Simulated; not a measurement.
# C2HClOS: single points with varied inputs

How do the results and run time of C2HClOS respond when the settings are drawn wide?

The runs use an electronic-structure code, Gaussian basis; the settings change from run to run.

## (1) The geometry

The geometry comes from an earlier relaxation with PBE0-D4 in a triple-zeta def2 set; it is a stationary point.

SMILES `S=C1OC1Cl`, 6 atoms, charge 0, spin multiplicity 1.

Atoms are counted from 1 here; the program's logs count them from 0.

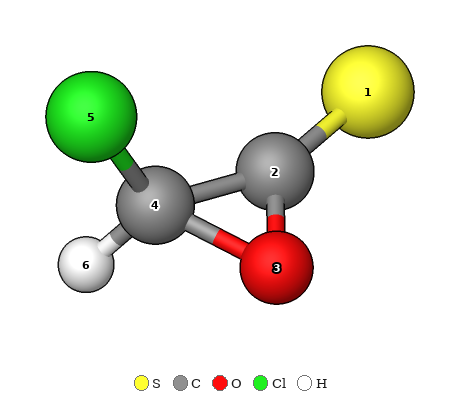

The geometry (sulfur yellow, carbon grey, oxygen red, chlorine green, hydrogen white); atoms are numbered from 1 in the order of the file.

## (2) BLYP/def2-TZVPP

Options: atoms shaken by 0.15 Å, D3(BJ) with three-body dispersion, the search for lower states set to light.

Input file in.yaml:

```yaml
crystal:
  periodic: [false, false, false]
  atoms:
    - {symbol: S, position_ang: [-0.532717, -1.711172, 1.409562]}
    - {symbol: C, position_ang: [-0.804385, -0.829399, 0.490600]}
    - {symbol: O, position_ang: [-1.005882, 0.262780, -0.430667]}
    - {symbol: C, position_ang: [0.211777, 0.476298, -0.528702]}
    - {symbol: Cl, position_ang: [0.870877, 1.958303, 0.255095]}
    - {symbol: H, position_ang: [1.184918, 0.122717, -0.981690]}
basis:
  gaussian: {orbitals: def2-TZVPP}
hamiltonian: {xc: {name: BLYP}, dispersion: d3bjatm}
scf: {lower_state_search: light}
```

Run with:

```sh
dft run in.yaml --threads 2 --pin off --events-out ev --progress --plain --max-ram 4352MiB
```

The program printed:

```text
Functional definition: BLYP
  name "BLYP"
  cite "Becke, Phys. Rev. A 38, 3098 (1988) doi:10.1103/PhysRevA.38.3098"
  cite "Lee, Yang & Parr, Phys. Rev. B 37, 785 (1988) doi:10.1103/PhysRevB.37.785"
  parameter beta = 0.0042
  parameter a = 0.04918
  parameter b = 0.132
  parameter c = 0.2533
  parameter d = 0.349
  exchange = b88_x(beta = beta)
  correlation = lyp_c(a = a, b = b, c = c, d = d)
1148 factors; their error is unknown
mean field evaluation 1: about -27473.5941 eV, gradient 8.0e1 eV
mean field evaluation 2: about -27362.1049 eV, gradient 2.1e2 eV
mean field evaluation 4: about -27483.6799 eV, gradient 4.9e1 eV
mean field evaluation 8: about -27488.5378 eV, gradient 4.1e-1 eV
mean field evaluation 16: about -27488.5154 eV, gradient 1.3e-3 eV
mean field -27488.51539751 eV, -1010.1843084735 hartree, gradient 3.3e-5 eV, S^2 0.000000; 1 other end points of the search recorded, 0 dependent functions left out
reference -27488.51572510 eV, -1010.1843205123 hartree; 27, 27 occupied and 164, 164 virtual orbitals, 1148 factors
Total energy: -27488.84918654 eV, -1010.1965749940 hartree
```

Run time: 2.4 s. Hardware: 2 threads of Arm Neoverse V2, shared host.

## (3) B3LYP5/def2-TZVP

Options: charge -1, multiplicity 2.

Input file in.yaml:

```yaml
crystal:
  periodic: [false, false, false]
  atoms:
    - {symbol: S, position_ang: [-0.684076, -1.636265, 1.568051]}
    - {symbol: C, position_ang: [-0.411376, -0.599994, 0.400924]}
    - {symbol: O, position_ang: [-1.050598, 0.045592, -0.571860]}
    - {symbol: C, position_ang: [0.375967, 0.301138, -0.399599]}
    - {symbol: Cl, position_ang: [0.818938, 1.865829, 0.178750]}
    - {symbol: H, position_ang: [0.993244, -0.040199, -1.222365]}
basis:
  gaussian: {orbitals: def2-TZVP}
total_charge: -1
magnetization: {spin_polarized: true, initial_magnetization: 1}
hamiltonian: {xc: {name: B3LYP5}}
output: {forces: true}
```

Same command.

The program printed, cut to the lines that bear on the results:

```text
Functional definition: B3LYP5
  name "B3LYP5"
  cite "Stephens, Devlin, Chabalowski & Frisch, J. Phys. Chem. 98, 11623 (1994) doi:10.1021/j100096a001"
  cite "Becke, Phys. Rev. A 38, 3098 (1988) doi:10.1103/PhysRevA.38.3098"
  cite "Lee, Yang & Parr, Phys. Rev. B 37, 785 (1988) doi:10.1103/PhysRevB.37.785"
  cite "Vosko, Wilk & Nusair, Can. J. Phys. 58, 1200 (1980) doi:10.1139/p80-159"
[...]
1089 factors; their error is unknown
[...]
mean field -27490.87454018 eV, -1010.2710053677 hartree, gradient 6.2e-5 eV, S^2 0.754983; 0 other end points of the search recorded, 0 dependent functions left out
[...]
reference -27490.87478087 eV, -1010.2710142127 hartree; 28, 27 occupied and 145, 146 virtual orbitals, 1089 factors
Total energy: -27490.87478087 eV, -1010.2710142127 hartree
Atom 0 at    -0.684076    -1.636265     1.568051 Å, force    -0.648013    -2.224737     2.456864 eV/Å
Atom 1 at    -0.411376    -0.599994     0.400924 Å, force     3.063901     0.760284    -0.228548 eV/Å
Atom 2 at    -1.050598     0.045592    -0.571860 Å, force    -2.070856     1.982815    -2.947512 eV/Å
Atom 3 at     0.375967     0.301138    -0.399599 Å, force    -1.079005    -2.755144     0.574894 eV/Å
Atom 4 at     0.818938     1.865829     0.178750 Å, force     0.629364     1.945311     0.327818 eV/Å
Atom 5 at     0.993244    -0.040199    -1.222365 Å, force     0.104609     0.291471    -0.183517 eV/Å
Dipole moment:     0.494061     0.698066    -0.572925 e Å
```

Wall time 5.5 s (2 threads of Arm Neoverse V2, shared host); peak memory 0.5 GiB.

Largest force 4.112 eV/Å, ⟨S²⟩ 0.755.

## (4) BHLYP/def2-TZVPD

in.yaml, as its differences from that of step 3:

```diff
@@ -10,6 +10,3 @@
 basis:
-  gaussian: {orbitals: def2-TZVP}
-total_charge: -1
-magnetization: {spin_polarized: true, initial_magnetization: 1}
-hamiltonian: {xc: {name: B3LYP5}}
-output: {forces: true}
+  gaussian: {orbitals: def2-TZVPD}
+hamiltonian: {xc: {name: BHLYP}}
```

The command is unchanged.

The program printed:

```text
Functional definition: BHLYP
  name "BHLYP"
  cite "Becke, J. Chem. Phys. 98, 1372 (1993) doi:10.1063/1.464304"
  cite "Becke, Phys. Rev. A 38, 3098 (1988) doi:10.1103/PhysRevA.38.3098"
  cite "Lee, Yang & Parr, Phys. Rev. B 37, 785 (1988) doi:10.1103/PhysRevB.37.785"
  parameter a = 0.5
  exchange = (1 - a)*b88_x + a*exact_x
  correlation = lyp_c
1389 factors; their error is unknown
mean field evaluation 1: about -27490.9791 eV, gradient 3.2e1 eV
mean field evaluation 2: about -27489.3976 eV, gradient 4.4e1 eV
mean field evaluation 4: about -27492.9557 eV, gradient 1.5e0 eV
mean field evaluation 8: about -27492.9609 eV, gradient 5.9e-2 eV
mean field evaluation 16: about -27493.1035 eV, gradient 1.4e-4 eV
mean field -27493.10352383 eV, -1010.3529190057 hartree, gradient 4.9e-5 eV, S^2 0.000000; 0 other end points of the search recorded, 0 dependent functions left out
reference -27493.10371938 eV, -1010.3529261923 hartree; 27, 27 occupied and 188, 188 virtual orbitals, 1389 factors
Total energy: -27493.10371938 eV, -1010.3529261923 hartree
```

Run time: 4.1 s. Hardware: 2 threads of Arm Neoverse V2, shared host; peak memory 0.42 GiB.

## (5) wB97X-V/ANO-RCC-VTZP

in.yaml, as its differences from that of step 4:

```diff
@@ -10,3 +10,4 @@
 basis:
-  gaussian: {orbitals: def2-TZVPD}
-hamiltonian: {xc: {name: BHLYP}}
+  gaussian: {orbitals: ANO-RCC-VTZP}
+hamiltonian: {xc: {name: wB97X-V}}
+output: {forces: true}
```

The command is unchanged.

The program printed, cut to the lines that bear on the results:

```text
Functional definition: wB97X-V
  name "wB97X-V"
  cite "Mardirossian & Head-Gordon, Phys. Chem. Chem. Phys. 16, 9904 (2014) doi:10.1039/C3CP54374A"
  cite "Becke, J. Chem. Phys. 107, 8554 (1997) doi:10.1063/1.475007"
  cite "Vydrov & Van Voorhis, J. Chem. Phys. 133, 244103 (2010) doi:10.1063/1.3521275"
[...]
      + integral(e_c_pw_opposite_spin*poly(b97_u_opposite, cos0, cos1)) + vv10(b, c)
1359 factors; their error is unknown
280 factors; integrals over basis functions are off by at most 1.2e-5 eV
[...]
mean field -27562.07561796 eV, -1012.8875967141 hartree, gradient 6.7e-5 eV, S^2 0.000000; 0 other end points of the search recorded, 0 dependent functions left out
[...]
reference -27562.07561505 eV, -1012.8875966074 hartree; 27, 27 occupied and 145, 145 virtual orbitals, 1359 factors
Total energy: -27562.07561505 eV, -1012.8875966074 hartree
Relativity: scalar
Atom 0 at    -0.684076    -1.636265     1.568051 Å, force    -0.018032    -0.040650     0.041626 eV/Å
Atom 1 at    -0.411376    -0.599994     0.400924 Å, force     0.022533    -0.045273     0.068640 eV/Å
Atom 2 at    -1.050598     0.045592    -0.571860 Å, force    -0.088975     0.049307    -0.051669 eV/Å
Atom 3 at     0.375967     0.301138    -0.399599 Å, force     0.083369    -0.074068    -0.131508 eV/Å
Atom 4 at     0.818938     1.865829     0.178750 Å, force     0.009883     0.119885     0.055808 eV/Å
Atom 5 at     0.993244    -0.040199    -1.222365 Å, force    -0.008778    -0.009201     0.017103 eV/Å
Dipole moment:     0.296131     0.076054    -0.297708 e Å
```

Run time: 17 s. Hardware: 2 threads of Arm Neoverse V2, shared host; peak memory 0.64 GiB.

Largest force 0.172 eV/Å, dipole 2.05 D.

## (6) PBE-QIDH/cc-pVTZ

Set apart from the defaults: density fitting with def2-universal-jkfit.

in.yaml, as its differences from that of step 5:

```diff
@@ -10,4 +10,4 @@
 basis:
-  gaussian: {orbitals: ANO-RCC-VTZP}
-hamiltonian: {xc: {name: wB97X-V}}
+  gaussian: {orbitals: cc-pVTZ, fitting: {mean_field: def2-universal-jkfit}}
+hamiltonian: {xc: {name: PBE-QIDH}}
 output: {forces: true}
```

Same command.

The program printed, cut to the lines that bear on the results:

```text
Functional definition: PBE-QIDH
  name "PBE-QIDH"
  cite "Brémond, Sancho-García, Pérez-Jiménez & Adamo, J. Chem. Phys. 141, 031101 (2014) doi:10.1063/1.4890314"
  cite "Perdew, Burke & Ernzerhof, Phys. Rev. Lett. 77, 3865 (1996) doi:10.1103/PhysRevLett.77.3865"
[...]
501 factors; integrals over basis functions are off by at most 8.8e-1 eV
[...]
mean field -27468.67745855 eV, -1009.4552776634 hartree, gradient 7.9e-6 eV, S^2 0.000000; 0 other end points of the search recorded, 0 dependent functions left out
13 core orbitals not correlated: weight in the atoms' cores, before any rotation towards them, 1.000 or more for the frozen orbitals, at most 0.000 for the correlated occupied ones
reference -27468.67746824 eV, -1009.4552780194 hartree; 14, 14 occupied and 145, 145 virtual orbitals, 501 factors
second order -28.01457404 eV of doubles, -0.00000000 eV of singles
[...]
Total energy: -27478.01565958 eV, -1009.7984502217 hartree
Atom 0 at    -0.684076    -1.636265     1.568051 Å, force    -0.009938    -0.042989     0.044912 eV/Å
Atom 1 at    -0.411376    -0.599994     0.400924 Å, force     0.058304     0.190860    -0.184687 eV/Å
Atom 2 at    -1.050598     0.045592    -0.571860 Å, force     0.109615    -0.006069     0.065320 eV/Å
Atom 3 at     0.375967     0.301138    -0.399599 Å, force     0.032239    -0.113782    -0.056660 eV/Å
Atom 4 at     0.818938     1.865829     0.178750 Å, force    -0.052398    -0.098113    -0.033124 eV/Å
Atom 5 at     0.993244    -0.040199    -1.222365 Å, force    -0.137823     0.070093     0.164238 eV/Å
Dipole moment:     0.288619     0.064871    -0.294083 e Å
```

Run time: 7.5 s. Hardware: 2 threads of Arm Neoverse V2, shared host; peak memory 0.34 GiB.

Largest force 0.272 eV/Å, dipole 2.00 D.

## (7) CAM-B3LYP/STO-3G

Set apart from the defaults: charge +1, multiplicity 2, finite nuclei, the search for lower states set to full.

in.yaml, as its differences from that of step 6:

```diff
@@ -10,4 +10,7 @@
 basis:
-  gaussian: {orbitals: cc-pVTZ, fitting: {mean_field: def2-universal-jkfit}}
-hamiltonian: {xc: {name: PBE-QIDH}}
+  gaussian: {orbitals: STO-3G, nuclear_model: gaussian}
+total_charge: 1
+magnetization: {spin_polarized: true, initial_magnetization: 1}
+hamiltonian: {xc: {name: CAM-B3LYP}}
+scf: {lower_state_search: full}
 output: {forces: true}
```

Launched as before.

The program printed, cut to the lines that bear on the results:

```text
Functional definition: CAM-B3LYP
  name "CAM-B3LYP"
  cite "Yanai, Tew & Handy, Chem. Phys. Lett. 393, 51 (2004) doi:10.1016/j.cplett.2004.06.011"
  cite "Iikura, Tsuneda, Yanai & Hirao, J. Chem. Phys. 115, 3540 (2001) doi:10.1063/1.1383587"
  cite "Becke, Phys. Rev. A 38, 3098 (1988) doi:10.1103/PhysRevA.38.3098"
  cite "Lee, Yang & Parr, Phys. Rev. B 37, 785 (1988) doi:10.1103/PhysRevB.37.785"
  cite "Vosko, Wilk & Nusair, Can. J. Phys. 58, 1200 (1980) doi:10.1139/p80-159"
[...]
  # Exact exchange under (alpha + beta erf(omega r))/r, Becke's under what is left of 1/r.
[...]
424 factors; integrals over basis functions are off by at most 3.0e-5 eV
156 factors; integrals over basis functions are off by at most 6.7e-7 eV
[...]
mean field -27172.56598345 eV, -998.5733816650 hartree, gradient 1.0e-5 eV, S^2 0.761430; 5 other end points of the search recorded, 0 dependent functions left out
[...]
reference -27172.56605840 eV, -998.5733844194 hartree; 27, 26 occupied and 7, 8 virtual orbitals, 424 factors
Total energy: -27172.56605840 eV, -998.5733844194 hartree
Atom 0 at    -0.684076    -1.636265     1.568051 Å, force    -0.343791    -1.751957     2.030048 eV/Å
Atom 1 at    -0.411376    -0.599994     0.400924 Å, force    -0.187518    -1.415798     1.317666 eV/Å
Atom 2 at    -1.050598     0.045592    -0.571860 Å, force    -3.204524     0.704101    -1.920526 eV/Å
Atom 3 at     0.375967     0.301138    -0.399599 Å, force     2.331773     1.418748    -1.412643 eV/Å
Atom 4 at     0.818938     1.865829     0.178750 Å, force     0.597551     1.714124     0.768467 eV/Å
Atom 5 at     0.993244    -0.040199    -1.222365 Å, force     0.806508    -0.669218    -0.783013 eV/Å
Dipole moment:    -0.172928    -0.934202     0.139127 e Å
```

Run time: 2.9 s. Hardware: 2 threads of Arm Neoverse V2, shared host.

Largest force 3.802 eV/Å, ⟨S²⟩ 0.761.

## (8) wB97M-V/6-31G*

Set apart from the defaults: density fitting with def2-universal-jkfit.

in.yaml, as its differences from that of step 7:

```diff
@@ -10,7 +10,3 @@
 basis:
-  gaussian: {orbitals: STO-3G, nuclear_model: gaussian}
-total_charge: 1
-magnetization: {spin_polarized: true, initial_magnetization: 1}
-hamiltonian: {xc: {name: CAM-B3LYP}}
-scf: {lower_state_search: full}
-output: {forces: true}
+  gaussian: {orbitals: "6-31G*", fitting: {mean_field: def2-universal-jkfit}}
+hamiltonian: {xc: {name: wB97M-V}}
```

Same command.

The program printed, cut to the lines that bear on the results:

```text
Functional definition: wB97M-V
  name "wB97M-V"
  cite "Mardirossian & Head-Gordon, J. Chem. Phys. 144, 214110 (2016) doi:10.1063/1.4952647"
  cite "Becke, J. Chem. Phys. 107, 8554 (1997) doi:10.1063/1.475007"
  cite "Vydrov & Van Voorhis, J. Chem. Phys. 133, 244103 (2010) doi:10.1063/1.3521275"
  # Of w^i u^j: cxij and so on, Table III.
[...]
  gx(w, u) = 1 - cx + cx01*u + cx10*w
  gss(w, u) = css00 + css04*u^4 + css10*w + css20*w^2 + css43*w^4*u^3
  gos(w, u) = cos00 + cos10*w + (cos20 + cos21*u)*w^2 + (cos60 + cos61*u)*w^6
[...]
      + integral(e_c_pw_mod_opposite_spin*gos(b97_w_opposite, b97_u_opposite)) + vv10(b, c)
501 factors; integrals over basis functions are off by at most 8.4e-2 eV
501 factors; integrals over basis functions are off by at most 3.3e-7 eV
[...]
mean field -27490.02983941 eV, -1010.2399631868 hartree, gradient 4.3e-5 eV, S^2 0.000000; 0 other end points of the search recorded, 0 dependent functions left out
reference -27490.02987123 eV, -1010.2399643562 hartree; 27, 27 occupied and 58, 58 virtual orbitals, 501 factors
Total energy: -27490.02987123 eV, -1010.2399643562 hartree
```

Run time: 3.6 s. Hardware: 2 threads of Arm Neoverse V2, shared host.

## (9) wB97M-V/aug-cc-pVTZ

Set apart from the defaults: atoms shaken by 0.08 Å, finite nuclei.

Input file in.yaml:

```yaml
crystal:
  periodic: [false, false, false]
  atoms:
    - {symbol: S, position_ang: [-0.534325, -1.663214, 1.418174]}
    - {symbol: C, position_ang: [-0.404547, -0.482797, 0.524236]}
    - {symbol: O, position_ang: [-1.068315, -0.013410, -0.415873]}
    - {symbol: C, position_ang: [0.603286, 0.259735, -0.320360]}
    - {symbol: Cl, position_ang: [0.889294, 1.882831, 0.212765]}
    - {symbol: H, position_ang: [1.023961, -0.004401, -1.275787]}
basis:
  gaussian: {orbitals: aug-cc-pVTZ, nuclear_model: gaussian}
hamiltonian: {xc: {name: wB97M-V}}
output: {forces: true}
```

Same command.

The program printed, cut to the lines that bear on the results:

```text
Functional definition: wB97M-V
  name "wB97M-V"
  cite "Mardirossian & Head-Gordon, J. Chem. Phys. 144, 214110 (2016) doi:10.1063/1.4952647"
  cite "Becke, J. Chem. Phys. 107, 8554 (1997) doi:10.1063/1.475007"
  cite "Vydrov & Van Voorhis, J. Chem. Phys. 133, 244103 (2010) doi:10.1063/1.3521275"
  # Of w^i u^j: cxij and so on, Table III.
[...]
  gx(w, u) = 1 - cx + cx01*u + cx10*w
  gss(w, u) = css00 + css04*u^4 + css10*w + css20*w^2 + css43*w^4*u^3
  gos(w, u) = cos00 + cos10*w + (cos20 + cos21*u)*w^2 + (cos60 + cos61*u)*w^6
[...]
      + integral(e_c_pw_mod_opposite_spin*gos(b97_w_opposite, b97_u_opposite)) + vv10(b, c)
1367 factors; their error is unknown
350 factors; integrals over basis functions are off by at most 2.9e-5 eV
[...]
mean field -27492.37256620 eV, -1010.3260568084 hartree, gradient 5.7e-5 eV, S^2 0.000000; 0 other end points of the search recorded, 0 dependent functions left out
[...]
reference -27492.37263959 eV, -1010.3260595053 hartree; 27, 27 occupied and 234, 234 virtual orbitals, 1367 factors
Total energy: -27492.37263959 eV, -1010.3260595053 hartree
Atom 0 at    -0.534325    -1.663214     1.418174 Å, force    -0.533425    -5.168255     5.342778 eV/Å
Atom 1 at    -0.404547    -0.482797     0.524236 Å, force     3.233472     1.778896    -3.681484 eV/Å
Atom 2 at    -1.068315    -0.013410    -0.415873 Å, force    -0.314392     2.822441    -2.543986 eV/Å
Atom 3 at     0.603286     0.259735    -0.320360 Å, force    -2.812446     1.166748     1.066704 eV/Å
Atom 4 at     0.889294     1.882831     0.212765 Å, force     0.289329    -0.205508    -0.364740 eV/Å
Atom 5 at     1.023961    -0.004401    -1.275787 Å, force     0.137462    -0.394323     0.180727 eV/Å
Dipole moment:     0.381000     0.172892    -0.332487 e Å
```

Wall time 20 s (2 threads of Arm Neoverse V2, shared host); peak memory 1.1 GiB.

Largest force 7.453 eV/Å, dipole 2.57 D.

## (10) BLYP/def2-TZVPD

Set apart from the defaults: finite nuclei, D3(BJ) dispersion.

Input file in.yaml:

```yaml
crystal:
  periodic: [false, false, false]
  atoms:
    - {symbol: S, position_ang: [-0.684076, -1.636265, 1.568051]}
    - {symbol: C, position_ang: [-0.411376, -0.599994, 0.400924]}
    - {symbol: O, position_ang: [-1.050598, 0.045592, -0.571860]}
    - {symbol: C, position_ang: [0.375967, 0.301138, -0.399599]}
    - {symbol: Cl, position_ang: [0.818938, 1.865829, 0.178750]}
    - {symbol: H, position_ang: [0.993244, -0.040199, -1.222365]}
basis:
  gaussian: {orbitals: def2-TZVPD, nuclear_model: gaussian}
hamiltonian: {xc: {name: BLYP}, dispersion: d3bj}
output: {forces: true}
```

The command is unchanged.

The program printed, cut to the lines that bear on the results:

```text
Functional definition: BLYP
  name "BLYP"
  cite "Becke, Phys. Rev. A 38, 3098 (1988) doi:10.1103/PhysRevA.38.3098"
  cite "Lee, Yang & Parr, Phys. Rev. B 37, 785 (1988) doi:10.1103/PhysRevB.37.785"
[...]
1156 factors; their error is unknown
[...]
mean field -27494.89991198 eV, -1010.4189350526 hartree, gradient 1.2e-5 eV, S^2 0.000000; 0 other end points of the search recorded, 0 dependent functions left out
[...]
reference -27494.90028985 eV, -1010.4189489391 hartree; 27, 27 occupied and 188, 188 virtual orbitals, 1156 factors
Total energy: -27495.23477683 eV, -1010.4312411090 hartree
Atom 0 at    -0.684076    -1.636265     1.568051 Å, force    -0.132578    -0.543177     0.628320 eV/Å
Atom 1 at    -0.411376    -0.599994     0.400924 Å, force     0.376214    -0.336247     0.435816 eV/Å
Atom 2 at    -1.050598     0.045592    -0.571860 Å, force    -1.514330     0.333697    -0.943997 eV/Å
Atom 3 at     0.375967     0.301138    -0.399599 Å, force     0.895409    -0.169875    -0.224846 eV/Å
Atom 4 at     0.818938     1.865829     0.178750 Å, force     0.261149     0.755806     0.251466 eV/Å
Atom 5 at     0.993244    -0.040199    -1.222365 Å, force     0.114135    -0.040203    -0.146760 eV/Å
Dipole moment:     0.265756     0.067863    -0.276437 e Å
```

Wall time 3.8 s (2 threads of Arm Neoverse V2, shared host); peak memory 0.28 GiB.

Largest force 1.815 eV/Å, dipole 1.87 D.

## (11) All runs side by side

```
               level  charge  multiplicity  geometry  functions  energy (eV)   time
     BLYP/def2-TZVPP       0             1    shaken        191   -27488.849  2.4 s
    B3LYP5/def2-TZVP      -1             2   relaxed        173   -27490.875  5.5 s
    BHLYP/def2-TZVPD       0             1   relaxed        215   -27493.104  4.1 s
wB97X-V/ANO-RCC-VTZP       0             1   relaxed        172   -27562.076   17 s
    PBE-QIDH/cc-pVTZ       0             1   relaxed        172   -27478.016  7.5 s
    CAM-B3LYP/STO-3G       1             2   relaxed         34   -27172.566  2.9 s
      wB97M-V/6-31G*       0             1   relaxed         85   -27490.030  3.6 s
 wB97M-V/aug-cc-pVTZ       0             1    shaken        261   -27492.373   20 s
     BLYP/def2-TZVPD       0             1   relaxed        215   -27495.235  3.8 s
```

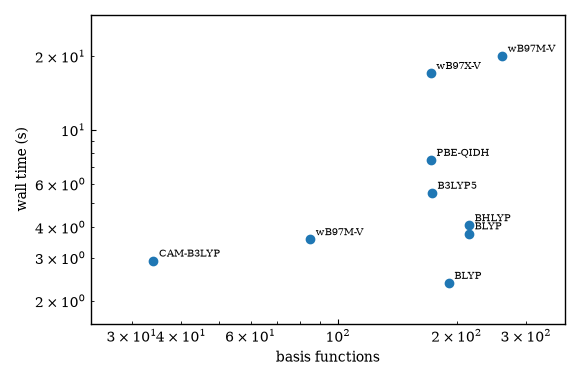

Wall time against the number of basis functions (shared host).

## (12) Summary of results

```
                                         quantity                      value
                                             runs                          9
                                         quickest     BLYP/def2-TZVPP, 2.4 s
                                          slowest  wB97M-V/aug-cc-pVTZ, 20 s
spread of total energies, same state and geometry                    84.1 eV
                  dipole, same state and geometry             1.87 to 2.05 D
```

wB97M-V/aug-cc-pVTZ took 8 times as long as BLYP/def2-TZVPP. The jobs differ in tasks and options as well as level. Total energies at one charge and spin differ by 84 eV between levels, so only differences within one level mean anything. Some of these runs are scalar-relativistic and others not, which shifts the totals of all-electron atoms past neon by eV; core potentials, where a basis has them, take the core out of the total altogether. At the PBE0-D4/def2-TZVP geometry and in the same state, runs without warnings or point charges leave forces up to 1.82 eV/Å (BLYP/def2-TZVPD), against 7.5 eV/Å where the atoms were moved. At that geometry and state the dipole changes by 10 % between the lowest and highest value.
